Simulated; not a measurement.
Input of the run:

```
crystal:
  lattice:
    - [6.6450484625, 0.0, 0.0]
    - [-1.6612621156, 5.0957603527, 0.0]
    - [0.0, 0.0, 26.734506721]
  atoms:
    - { symbol: P, position: [0.4468098299, 0.7872393196, 0.317941157] }
    - { symbol: P, position: [0.9468098299, 0.7872393196, 0.317941157] }
    - { symbol: P, position: [0.1968098299, 0.7872393196, 0.3734579102] }
    - { symbol: P, position: [0.6968098299, 0.7872393196, 0.3734579102] }
    - { symbol: P, position: [0.3031901701, 0.2127606804, 0.3958715733] }
    - { symbol: P, position: [0.8031901701, 0.2127606804, 0.3958715733] }
    - { symbol: P, position: [0.0531901701, 0.2127606804, 0.4513883264] }
    - { symbol: P, position: [0.5531901701, 0.2127606804, 0.4513883264] }
    - { symbol: P, position: [0.4435563462, 0.7738938339, 0.4608262082] }
    - { symbol: P, position: [0.9435563462, 0.7738938339, 0.4608262082] }
    - { symbol: P, position: [0.1782050437, 0.712338229, 0.5153751434] }
    - { symbol: P, position: [0.6782050437, 0.712338229, 0.5153751434] }
    - { symbol: P, position: [0.2819290759, 0.1260341662, 0.5445692564] }
    - { symbol: P, position: [0.7819290759, 0.1260341662, 0.5445692564] }
    - { symbol: P, position: [0.0448537468, 0.177734491, 0.5952537821] }
    - { symbol: P, position: [0.5448537468, 0.177734491, 0.5952537821] }
    - { symbol: F, position: [0.0448537468, 0.927734491, 0.6108285416] }
basis:
  ecutwfc: 420
kpoints:
  mp_grid: { grid: [5, 6, 1] }
hamiltonian:
  xc: pbe
  dispersion: d3bj
scf:
  occupations: { method: gaussian, width: 0.1 }
output:
  forces: true
  stress: true
  eigenvalues: true
efield:
  axis: 3
  dipole_correction: true
  ramp_width: 0.04
```

Launched with:
```bash
dft run input.yaml --threads 2 --pin off --max-ram 5120MiB --backend cpu --events-out ev --progress --plain --runs-dir out
```

What does the potential across the slab give for the work function?

The work function is 4.55 eV at the right face and 5.23 eV at the left. The vacuum level is 0.68 eV higher at the left than at the right, so the slab carries a dipole along its normal; the ramp in the vacuum, at or near the edge of the plot, is the dipole correction that keeps each side flat. The outermost atoms are 7.8 Å apart, which leaves 18.9 Å of vacuum in a cell 26.7 Å high.

The electron count is odd and the run has no spin polarisation, so a magnetic state may lie lower. The atoms aren't at rest in this cell (largest force 12.9 eV/Å), so the relaxed material can differ.

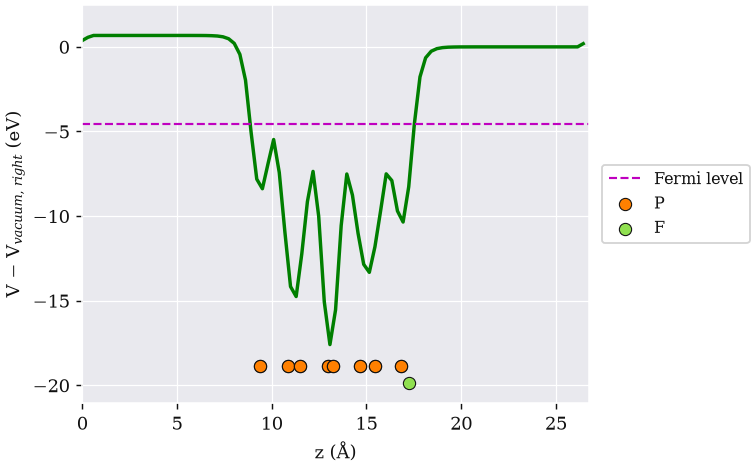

Plane-averaged electrostatic potential energy of an electron across the slab; circles at the bottom mark the heights of the atoms.

Run time: the PBE+D3(BJ) single point behind this (17 atoms in its input) took 49 s of wall time on 2 threads of Arm Neoverse V2, with a peak memory of 1.3 GiB. The host was shared, and the program was a development build.
